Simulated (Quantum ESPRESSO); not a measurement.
# Magnetic state of MnGaGe from several starts, part 2 of 2

A self-consistent run ends on one state, which hangs on the start. Several orders of MnGaGe are started in Quantum ESPRESSO and their energies compared.

Quantum ESPRESSO 7.5; PBE; plane waves with GBRV 1.5 PBE potentials, no spin-orbit coupling.

So far, absolute magnetization (μB): step 2 (run 1, typed as ferro ++) 5.08; step 3 (start 2: antiferro +−) 5.87.

## Step 4: Run 3, typed as antiferro q=(1/2,1/2,0) +−+−

The cell is doubled to 12 atoms to hold this order. The wavevector q is in fractions of the reciprocal vectors of the crystal's primitive cell, as the cells of these inputs are built from it; moments change sign between cells as cos(2π q·R).

pw.in

```
&CONTROL
  calculation = 'scf'
  prefix = 'pwscf'
  outdir = './tmp'
  pseudo_dir = './pseudo'
  disk_io = 'nowf'
/
&SYSTEM
  ibrav = 0
  celldm(1) = 8
  nat = 12
  ntyp = 4
  ecutwfc = 40
  ecutrho = 280
  nbnd = 116
  occupations = 'smearing'
  smearing = 'fd'
  degauss = 0.00367493
  nspin = 2
  starting_magnetization(1) = 0.2333
  starting_magnetization(2) = -0.2333
  starting_magnetization(3) = 0
  starting_magnetization(4) = 0
/
&ELECTRONS
  conv_thr = 2.4d-08
  electron_maxstep = 150
  mixing_beta = 0.3
/
ATOMIC_SPECIES
Mn1    54.9380 mn_pbe_v1.5.uspp.F.UPF
Mn2    54.9380 mn_pbe_v1.5.uspp.F.UPF
Ga     69.7230 ga_pbe_v1.4.uspp.F.UPF
Ge     72.6300 ge_pbe_v1.4.uspp.F.UPF
CELL_PARAMETERS alat
   1.8641945073875    0.0000000000000    0.0000000000000
   0.9320972536937    0.9320972536937    0.0000000000000
   0.0000000000000    0.0000000000000    1.3962435168725
ATOMIC_POSITIONS crystal
Mn1     0.0000000000    0.0000000000    0.0000000000
Mn2     0.5000000000    0.0000000000    0.0000000000
Mn1     0.0000000000    0.5000000000    0.0000000000
Mn2     0.5000000000    0.5000000000    0.0000000000
Ga      0.7500000000    0.5000000000    0.7037730000
Ga      0.2500000000    0.5000000000    0.7037730000
Ga      0.2500000000    0.0000000000    0.2962270000
Ga      0.7500000000    0.0000000000    0.2962270000
Ge      0.7500000000    0.5000000000    0.2809470000
Ge      0.2500000000    0.5000000000    0.2809470000
Ge      0.2500000000    0.0000000000    0.7190530000
Ge      0.7500000000    0.0000000000    0.7190530000
K_POINTS automatic
4 8 8 0 0 0
```

Launch:

```console
> OMP_NUM_THREADS=1 mpirun -n 4 pw.x -nk 4 -in pw.in > pw.out
```

Output:

```text
     [... lines left out ...]
Program PWSCF v.7.5 starts
     [... lines left out ...]
     number of atoms/cell      =           12
     [... lines left out ...]
     number of electrons       =       192.00
     number of Kohn-Sham states=          116
     kinetic-energy cutoff     =      40.0000  Ry
     charge density cutoff     =     280.0000  Ry
     scf convergence threshold =      2.4E-08
     [... lines left out ...]
      8 Sym. Ops., with inversion, found ( 4 have fractional translation)
     [... lines left out ...]
     number of k points=    65  Fermi-Dirac smearing, width (Ry)=  0.0037
     [... lines left out ...]
     iteration # 17     ecut=    40.00 Ry     beta= 0.30
     [... lines left out ...]
     Magnetic moment per site  (integrated on atomic sphere of radius R)
     atom   1 (R=0.251)  charge= 13.5066  magn=  2.2254
     atom   2 (R=0.251)  charge= 13.5065  magn= -2.2254
     atom   3 (R=0.251)  charge= 13.5066  magn=  2.2254
     atom   4 (R=0.251)  charge= 13.5065  magn= -2.2254
     atom   5 (R=0.244)  charge= 17.1522  magn= -0.0000
     atom   6 (R=0.244)  charge= 17.1522  magn= -0.0000
     atom   7 (R=0.244)  charge= 17.1522  magn= -0.0000
     atom   8 (R=0.244)  charge= 17.1522  magn= -0.0000
     atom   9 (R=0.244)  charge= 11.9337  magn=  0.0000
     atom  10 (R=0.244)  charge= 11.9337  magn=  0.0000
     atom  11 (R=0.244)  charge= 11.9337  magn=  0.0000
     atom  12 (R=0.244)  charge= 11.9337  magn=  0.0000
     [... lines left out ...]
     the Fermi energy is    13.9129 ev
!    total energy              =   -3360.85416834 Ry
     estimated scf accuracy    <          8.9E-09 Ry
     smearing contrib. (-TS)   =      -0.00651335 Ry
     [... lines left out ...]
     total magnetization       =    -0.00 Bohr mag/cell
     absolute magnetization    =     9.90 Bohr mag/cell
     convergence has been achieved in  17 iterations
```

Run time: 16 min. Hardware: 4 MPI ranks of Intel Xeon Platinum 8259CL at 2.50GHz (Skylake/Cascade Lake), shared host; peak memory 2.1 GiB; 64 min of CPU time.

Spin moment in the atom's sphere by atom:

```csv
atom,spin moment in the atom's sphere (μB)
Mn1,2.23
Mn2,-2.23
Mn3,2.23
Mn4,-2.23
Ga5,0.00
Ga6,0.00
Ga7,0.00
Ga8,0.00
Ge9,0.00
Ge10,0.00
Ge11,0.00
Ge12,0.00
```

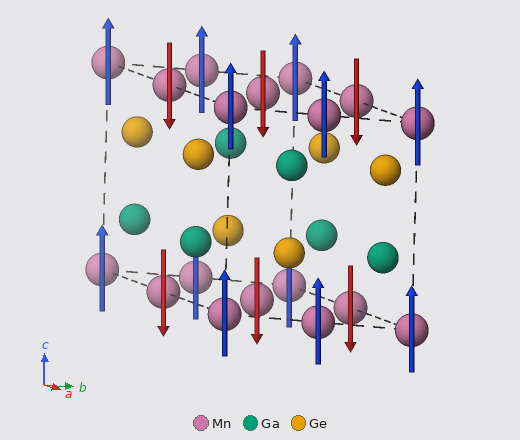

Spin moment in the atom's sphere as arrows, the longest 2.23 μB. Up and down stand for the sign. Arrows give size and sign along the axis of quantisation, drawn up and down the page. The two directions have two colours. Some periodic images of atoms are drawn too.

This step gave:

* smearing term TS: 0.08862 eV
* magnetization: 0 μB
* absolute magnetization: 9.903 μB
* final state: antiferromagnetic

## Step 5: Run 4, typed as antiferro q=(1/2,1/2,1/2) +−+−

This order needs a doubled cell of 12 atoms.

Edit pw.in of step 4 so:

```diff
@@ -37,3 +37,3 @@
    0.9320972536937    0.9320972536937    0.0000000000000
-   0.0000000000000    0.0000000000000    1.3962435168725
+   0.9320972536937    0.0000000000000    1.3962435168725
 ATOMIC_POSITIONS crystal
@@ -43,10 +43,10 @@
 Mn2     0.5000000000    0.5000000000    0.0000000000
-Ga      0.7500000000    0.5000000000    0.7037730000
-Ga      0.2500000000    0.5000000000    0.7037730000
-Ga      0.2500000000    0.0000000000    0.2962270000
-Ga      0.7500000000    0.0000000000    0.2962270000
-Ge      0.7500000000    0.5000000000    0.2809470000
-Ge      0.2500000000    0.5000000000    0.2809470000
-Ge      0.2500000000    0.0000000000    0.7190530000
-Ge      0.7500000000    0.0000000000    0.7190530000
+Ga      0.3981135000    0.5000000000    0.7037730000
+Ga      0.8981135000    0.5000000000    0.7037730000
+Ga      0.1018865000    0.0000000000    0.2962270000
+Ga      0.6018865000    0.0000000000    0.2962270000
+Ge      0.6095265000    0.5000000000    0.2809470000
+Ge      0.1095265000    0.5000000000    0.2809470000
+Ge      0.8904735000    0.0000000000    0.7190530000
+Ge      0.3904735000    0.0000000000    0.7190530000
 K_POINTS automatic
```

Output:

```text
     [... lines left out ...]
Program PWSCF v.7.5 starts
     [... lines left out ...]
     number of atoms/cell      =           12
     [... lines left out ...]
     number of electrons       =       192.00
     number of Kohn-Sham states=          116
     kinetic-energy cutoff     =      40.0000  Ry
     charge density cutoff     =     280.0000  Ry
     scf convergence threshold =      2.4E-08
     [... lines left out ...]
      8 Sym. Ops., with inversion, found ( 4 have fractional translation)
     [... lines left out ...]
     number of k points=    55  Fermi-Dirac smearing, width (Ry)=  0.0037
     [... lines left out ...]
     iteration # 18     ecut=    40.00 Ry     beta= 0.30
     [... lines left out ...]
     Magnetic moment per site  (integrated on atomic sphere of radius R)
     atom   1 (R=0.251)  charge= 13.5074  magn=  2.2459
     atom   2 (R=0.251)  charge= 13.5074  magn= -2.2462
     atom   3 (R=0.251)  charge= 13.5074  magn=  2.2459
     atom   4 (R=0.251)  charge= 13.5074  magn= -2.2462
     atom   5 (R=0.244)  charge= 17.1515  magn= -0.0000
     atom   6 (R=0.244)  charge= 17.1515  magn=  0.0000
     atom   7 (R=0.244)  charge= 17.1515  magn=  0.0000
     atom   8 (R=0.244)  charge= 17.1515  magn= -0.0000
     atom   9 (R=0.244)  charge= 11.9333  magn= -0.0000
     atom  10 (R=0.244)  charge= 11.9333  magn=  0.0000
     atom  11 (R=0.244)  charge= 11.9333  magn=  0.0000
     atom  12 (R=0.244)  charge= 11.9333  magn= -0.0000
     [... lines left out ...]
     the Fermi energy is    13.8768 ev
!    total energy              =   -3360.85697361 Ry
     estimated scf accuracy    <          3.5E-09 Ry
     smearing contrib. (-TS)   =      -0.00649088 Ry
     [... lines left out ...]
     total magnetization       =    -0.00 Bohr mag/cell
     absolute magnetization    =     9.96 Bohr mag/cell
     convergence has been achieved in  18 iterations
```

It took 17 min on 4 MPI ranks; peak memory 1.9 GiB.

Read from the output:

```
smearing term TS       : 0.08831 eV
magnetization          : 0 μB
absolute magnetization : 9.957 μB
final state            : antiferromagnetic
largest moment         : 2.246 μB
```

## Step 6: Run 5, typed as no spin polarisation

pw.in

```
&CONTROL
  calculation = 'scf'
  prefix = 'pwscf'
  outdir = './tmp'
  pseudo_dir = './pseudo'
  disk_io = 'nowf'
/
&SYSTEM
  ibrav = 0
  celldm(1) = 8
  nat = 6
  ntyp = 3
  ecutwfc = 40
  ecutrho = 280
  nbnd = 60
  occupations = 'smearing'
  smearing = 'fd'
  degauss = 0.00367493
/
&ELECTRONS
  conv_thr = 1.2d-08
  electron_maxstep = 150
  mixing_beta = 0.3
/
ATOMIC_SPECIES
Mn     54.9380 mn_pbe_v1.5.uspp.F.UPF
Ga     69.7230 ga_pbe_v1.4.uspp.F.UPF
Ge     72.6300 ge_pbe_v1.4.uspp.F.UPF
CELL_PARAMETERS alat
   0.9320972536937    0.0000000000000    0.0000000000000
   0.0000000000000    0.9320972536937    0.0000000000000
   0.0000000000000    0.0000000000000    1.3962435168725
ATOMIC_POSITIONS crystal
Mn      0.0000000000    0.0000000000    0.0000000000
Mn      0.5000000000    0.5000000000    0.0000000000
Ga      0.0000000000    0.5000000000    0.7037730000
Ga      0.5000000000    0.0000000000    0.2962270000
Ge      0.0000000000    0.5000000000    0.2809470000
Ge      0.5000000000    0.0000000000    0.7190530000
K_POINTS automatic
8 8 8 0 0 0
```

Output:

```text
     [... lines left out ...]
Program PWSCF v.7.5 starts
     [... lines left out ...]
     number of atoms/cell      =            6
     [... lines left out ...]
     number of electrons       =        96.00
     number of Kohn-Sham states=           60
     kinetic-energy cutoff     =      40.0000  Ry
     charge density cutoff     =     280.0000  Ry
     scf convergence threshold =      1.2E-08
     [... lines left out ...]
     16 Sym. Ops., with inversion, found ( 8 have fractional translation)
     [... lines left out ...]
     number of k points=    75  Fermi-Dirac smearing, width (Ry)=  0.0037
     [... lines left out ...]
     iteration # 13     ecut=    40.00 Ry     beta= 0.30
     [... lines left out ...]
     the Fermi energy is    13.8490 ev
!    total energy              =   -1680.38618199 Ry
     estimated scf accuracy    <          1.4E-09 Ry
     smearing contrib. (-TS)   =      -0.00544301 Ry
     [... lines left out ...]
     convergence has been achieved in  13 iterations
```

Elapsed: 63 s, on 4 MPI ranks; peak memory 0.58 GiB.

This step gave:

```
smearing term TS : 0.07406 eV
final state      : non-magnetic (no spin polarisation)
```

## Step 7: An input with a fault

As a test, an input with a fault in it is run.

pw.in

```
&CONTROL
  calculation = 'scf'
  prefix = 'pwscf'
  outdir = './tmp'
  pseudo_dir = './pseudo'
  disk_io = 'nowf'
/
&SYSTEM
  ibrav = 0
  nat = 6
  ntyp = 3
  ecutwfc = 40
  ecutrho = 280
  nbnd = 64
  occupations = 'smearing'
  smearing = 'fd'
  degauss = 0.00367493
  nspin = 2
  starting_magnetization(1) = 0.2333
  starting_magnetization(2) = 0
  starting_magnetization(3) = 0
/
&ELECTRONS
  conv_thr = 1.2d-08
  electron_maxstep = 50
  mixing_beta = 0.3
/
ATOMIC_SPECIES
Mn     54.9380 mn_pbe_v1.5.uspp.F.UPF
Ga     69.7230 ga_pbe_v1.4.uspp.F.UPF
Ge     72.6300 ge_pbe_v1.4.uspp.F.UPF
CELL_PARAMETERS angstrom
   3.9459570000    0.0000000000    0.0000000000
   0.0000000000    3.9459570000    0.0000000000
   0.0000000000    0.0000000000    5.9108820000
ATOMIC_POSITIONS crystal
Mn      0.0000000000    0.0000000000    0.0000000000
Mn      0.5000000000    0.5000000000    0.0000000000
Ga      0.0000000000    0.5000000000    0.7037730000
Ga      0.5000000000    0.0000000000    0.2962270000
Ge      0.0000000000    0.5000000000    0.2809470000
Ge      0.5000000000    0.0000000000    0.7190530000
K_POINTS automatic
8 8 8 0 0 0
HUBBARD {ortho-atomic}
U Mn-3d 25.0000
```

Output:

```text
[banner, memory and clock lines left out]
Program PWSCF v.7.5 starts

     Message from routine setup:
     using ibrav=0 with symmetry is DISCOURAGED, use correct ibrav instead

     bravais-lattice index     =            0
     lattice parameter (alat)  =       7.4568  a.u.
     unit-cell volume          =     621.0886 (a.u.)^3
     number of atoms/cell      =            6
     number of atomic types    =            3
     number of electrons       =        96.00
     number of Kohn-Sham states=           64
     kinetic-energy cutoff     =      40.0000  Ry
     charge density cutoff     =     280.0000  Ry
     scf convergence threshold =      1.2E-08
     mixing beta               =       0.3000
     number of iterations used =            8  plain     mixing
     Exchange-correlation=  SLA  PW   PBX  PBC
                           (   1   4   3   4   0   0   0)
     Hubbard projectors: ortho-atomic
     Hubbard parameters of DFT+U (Dudarev formulation) in eV:
     U(Mn-3d) = 25.0000

     Internal variables: lda_plus_u =T, lda_plus_u_kind = 0

     Internal variables: orbital_resolved =F, hub_pot_fix =F, apply_U = F

     [... lines left out ...]
     PseudoPot. # 1 for Mn read from file:
     mn_pbe_v1.5.uspp.F.UPF
     Pseudo is Ultrasoft + core correction, Zval = 15.0

     PseudoPot. # 2 for Ga read from file:
     ga_pbe_v1.4.uspp.F.UPF
     Pseudo is Ultrasoft + core correction, Zval = 19.0

     PseudoPot. # 3 for Ge read from file:
     ge_pbe_v1.4.uspp.F.UPF
     Pseudo is Ultrasoft + core correction, Zval = 14.0

     atomic species   valence    mass     pseudopotential
     Mn               15.00    54.93800     Mn( 1.00)
     Ga               19.00    69.72300     Ga( 1.00)
     Ge               14.00    72.63000     Ge( 1.00)

     Starting magnetic structure
     atomic species   magnetization
     Mn              0.233
     Ga              0.000
     Ge              0.000

     16 Sym. Ops., with inversion, found ( 8 have fractional translation)

   Cartesian axes

     site n.     atom                  positions (alat units)
         1        Mn     tau(   1) = (   0.0000000   0.0000000   0.0000000  )
         2        Mn     tau(   2) = (   0.5000000   0.5000000   0.0000000  )
         3        Ga     tau(   3) = (   0.0000000   0.5000000   1.0542231  )
         4        Ga     tau(   4) = (   0.5000000   0.0000000   0.4437359  )
         5        Ge     tau(   5) = (   0.0000000   0.5000000   0.4208471  )
         6        Ge     tau(   6) = (   0.5000000   0.0000000   1.0771119  )

     number of k points=    75  Fermi-Dirac smearing, width (Ry)=  0.0037

     Dense  grid:    49175 G-vectors     FFT dimensions: (  40,  40,  60)

     Smooth grid:    21201 G-vectors     FFT dimensions: (  32,  32,  45)

     Check: negative core charge=   -0.000027
     Generating pointlists ...
     new r_m :   0.2696 (alat units)  2.0102 (a.u.) for type    1
     new r_m :   0.2613 (alat units)  1.9482 (a.u.) for type    2
     new r_m :   0.2613 (alat units)  1.9482 (a.u.) for type    3

     Initial potential from superposition of free atoms

     starting charge      92.9981, renormalised to      96.0000

     STARTING HUBBARD OCCUPATIONS:

     =================== HUBBARD OCCUPATIONS ===================
     ------------------------ ATOM    1 ------------------------
     Tr[ns(  1)] (up, down, total) =   5.00000  0.00000  5.00000
     Atomic magnetic moment for atom   1 =   5.00000
     [... lines left out ...]
     ------------------------ ATOM    2 ------------------------
     Tr[ns(  2)] (up, down, total) =   5.00000  0.00000  5.00000
     Atomic magnetic moment for atom   2 =   5.00000
     [... lines left out ...]
     Number of occupied Hubbard levels =   10.0000

     Atomic wfc used for Hubbard projectors are orthogonalized

     Starting wfcs are   68 randomized atomic wfcs

     Self-consistent Calculation

     iteration #  1     ecut=    40.00 Ry     beta= 0.30
     Davidson diagonalization with overlap
     ethr =  1.00E-02,  avg # of iterations =  5.5

     =================== HUBBARD OCCUPATIONS ===================
     ------------------------ ATOM    1 ------------------------
     Tr[ns(  1)] (up, down, total) =   4.91650  0.08601  5.00251
     Atomic magnetic moment for atom   1 =   4.83049
     [... lines left out ...]
     ------------------------ ATOM    2 ------------------------
     Tr[ns(  2)] (up, down, total) =   4.91650  0.08601  5.00251
     Atomic magnetic moment for atom   2 =   4.83049
     [... lines left out ...]
     Number of occupied Hubbard levels =   10.0050

     total energy              =   -1678.57498174 Ry
     estimated scf accuracy    <       5.89112369 Ry

     total magnetization       =     9.37 Bohr mag/cell
     absolute magnetization    =     9.96 Bohr mag/cell

     [... further iterations left out ...]

     iteration # 12     ecut=    40.00 Ry     beta= 0.30
     Davidson diagonalization with overlap
     ethr =  2.31E-11,  avg # of iterations =  3.2

     negative rho (up, down):  0.000E+00 1.926E-03

     Magnetic moment per site  (integrated on atomic sphere of radius R)
     atom   1 (R=0.270)  charge= 13.3160  magn=  4.6663
     atom   2 (R=0.270)  charge= 13.3160  magn=  4.6663
     atom   3 (R=0.261)  charge= 17.2350  magn= -0.0457
     atom   4 (R=0.261)  charge= 17.2350  magn= -0.0457
     atom   5 (R=0.261)  charge= 12.0526  magn= -0.0892
     atom   6 (R=0.261)  charge= 12.0526  magn= -0.0892

     End of self-consistent calculation

     =================== HUBBARD OCCUPATIONS ===================
     ------------------------ ATOM    1 ------------------------
     Tr[ns(  1)] (up, down, total) =   4.97108  0.08370  5.05478
     Atomic magnetic moment for atom   1 =   4.88738
     [... lines left out ...]
     ------------------------ ATOM    2 ------------------------
     Tr[ns(  2)] (up, down, total) =   4.97108  0.08370  5.05478
     Atomic magnetic moment for atom   2 =   4.88738
     [... lines left out ...]
     Number of occupied Hubbard levels =   10.1096

     Number of k-points >= 100: set verbosity='high' to print the bands.

     the Fermi energy is    15.2136 ev

!    total energy              =   -1679.56964797 Ry
     estimated scf accuracy    <          1.1E-09 Ry
     smearing contrib. (-TS)   =      -0.00110440 Ry
     internal energy E=F+TS    =   -1679.56854357 Ry

     The total energy is F=E-TS. E is the sum of the following terms:
     one-electron contribution =   -1092.45887171 Ry
     hartree contribution      =     610.96064439 Ry
     xc contribution           =    -267.96516191 Ry
     ewald contribution        =    -930.30881041 Ry
     Hubbard energy            =       0.20365606 Ry

     total magnetization       =     9.42 Bohr mag/cell
     absolute magnetization    =    10.38 Bohr mag/cell

     convergence has been achieved in  12 iterations
```

Run time: 2.2 min. Hardware: 4 MPI ranks; peak memory 0.94 GiB; 8.9 min of CPU time.

Convergence was reached, yet the input spoils the result.

The fault in the input: an enormous U.

## Step 8: Energies of the orders

An order is kept where moments of 0.15 μB or more survive with the typed signs; meshes match where a doubled cell samples the same k points as the first cell.

Orders:

```csv
start,final state,typed order kept,energy over the lowest (meV a seeded atom),largest site moment (μB),net moment (μB a cell of the first run),mesh matched,CPU time (s)
ferro ++,ferromagnetic,yes,0,2.272,4.396,yes,557
antiferro +-,antiferromagnetic,yes,81.98,2.607,0,yes,559.5
"antiferro q=(1/2,1/2,0) +-+-",antiferromagnetic,yes,129.4,2.225,0,yes,3830
"antiferro q=(1/2,1/2,1/2) +-+-",antiferromagnetic,yes,119.8,2.246,0,yes,3998
no spin polarisation,non-magnetic,-,407.6,0,0,yes,250.5
```

## Step 9: Outcome

* lowest state found: ferromagnetic (from ferro ++)
* largest site moment: 2.27 μB
* next state with moments: antiferromagnetic, 82.0 meV a seeded atom higher
* state without moments: 408 meV a seeded atom higher

In words: Only these 5 starts were compared; other wavevectors, canted and longer-period orders were not.

[Logs and program files are shortened in this print: banners, set-up blocks, solver, clock and traceback lines can be left out without a mark of their own.]

[Logs are printed without paths, hosts, clocks, repeated set-up lines and the standing remarks that a program may print on its own settings, such as how far it seeks lower states.]

[Hosts, paths, dates, database ids (printed as entryN), source tags and the programs' standing remarks are cut or masked in the printed files.]

[Where a cell is said to come from a database of computed structures, the database is the Materials Project.]
